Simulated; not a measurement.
# Pt on the Al site in Al₂O₃: how the atoms around it move

Pt on the Al site in Al₂O₃, a crystal with space group R3̄c: charge state −1, in a supercell of 80 atoms. The atoms were relaxed with PBEsol.

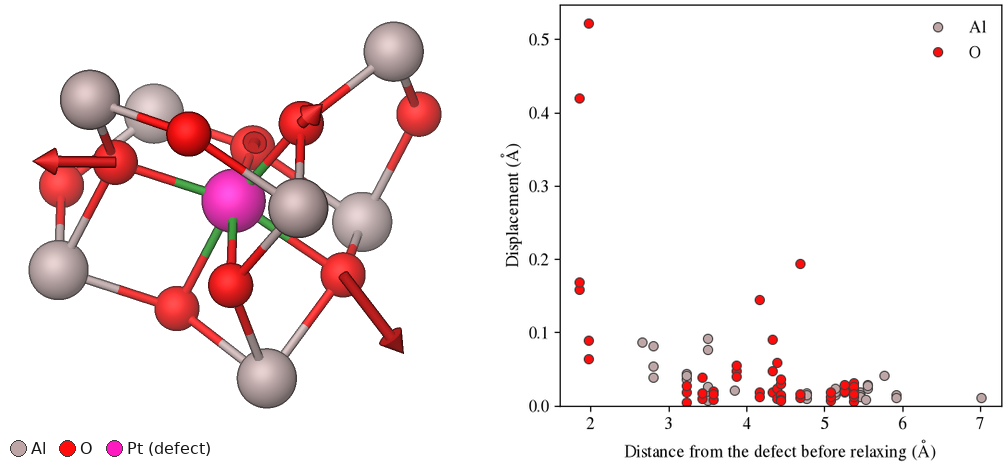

Left: the surroundings of the defect before relaxing, with arrows 3 times as long as the displacements. Right: how far each other atom moves.

The nearest neighbours of the Pt atom are six O. Their distance from it grows from 1.92 to 2.15 Å on average. The largest displacement of another atom is 0.52 Å; beyond 4.8 Å, half the shortest distance between a defect and its periodic image, no atom moves by more than 0.05 Å.

Cost of the run (relaxation of atoms, PBEsol, Al31PtO48, 80 atoms, charge -1, k-mesh 1×1×1, cutoff 420 eV): 2.2 min of wall time on 4 threads of Arm Neoverse V1, shared host.
